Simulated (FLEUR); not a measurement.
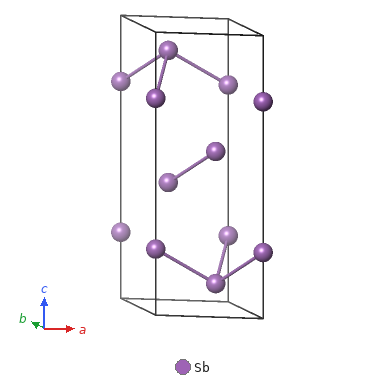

System: Sb, space group R-3m (No. 166). The picture shows the conventional cell.

The given structure:
```yaml
crystal:
  lattice:
    - [2.15420, 1.24373, 3.75800]
    - [-2.15420, 1.24373, 3.75800]
    - [0.00000, -2.48746, 3.75800]
  atoms:
    - { symbol: Sb, position: [0.76651, 0.76651, 0.76651] }
    - { symbol: Sb, position: [0.23349, 0.23349, 0.23349] }
```

Method: all-electron LAPW DFT, no spin polarisation; energies at scaled volumes of the given cell, shape and fractions fixed, counted from the fit's minimum, third-order Birch-Murnaghan fit (FLEUR MaX-R8.1 (later development tree)). Level: SCAN.

k mesh 8×8×8; occupations Fermi–Dirac; smearing width 0.05 eV; potentials all electron; program settings basis FLAPW, kmax 4.1 1/bohr.

Describe the result: the energy against volume. The volume takes the values 28.39, 29.00, 30.21, 31.41, 32.02 Å³/atom.

A third-order Birch–Murnaghan fit gives V0 = 30.55 Å³/atom, B0 = 58 GPa and B′ = 4.7. The energy is 31.67 meV/atom at volume 28.39 Å³/atom and 11.66 meV/atom at 32.02 Å³/atom; the lowest computed point is at volume 30.21 Å³/atom (0.70 meV/atom).

```csv
volume (Å³/atom),energy (meV/atom)
28.39,31.67
29.00,15.79
30.21,0.70
31.41,4.21
32.02,11.66
```

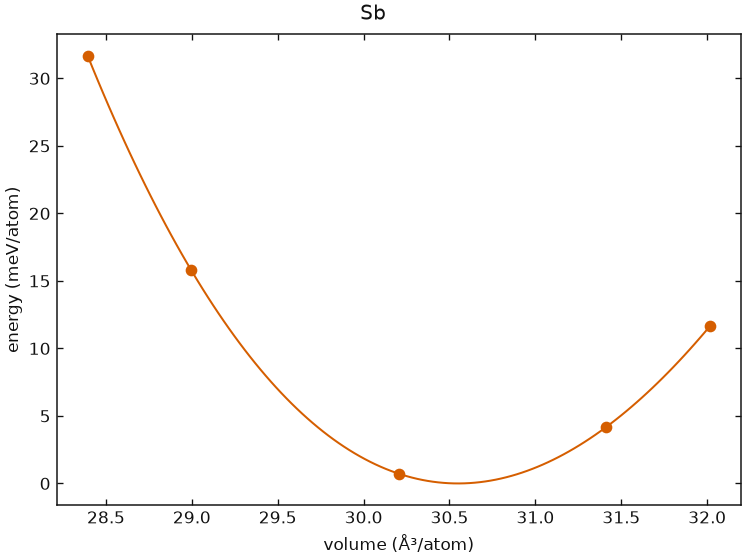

Keep in mind: shape and atomic fractions are frozen while scaling, which makes layered, chain and framework solids too stiff.
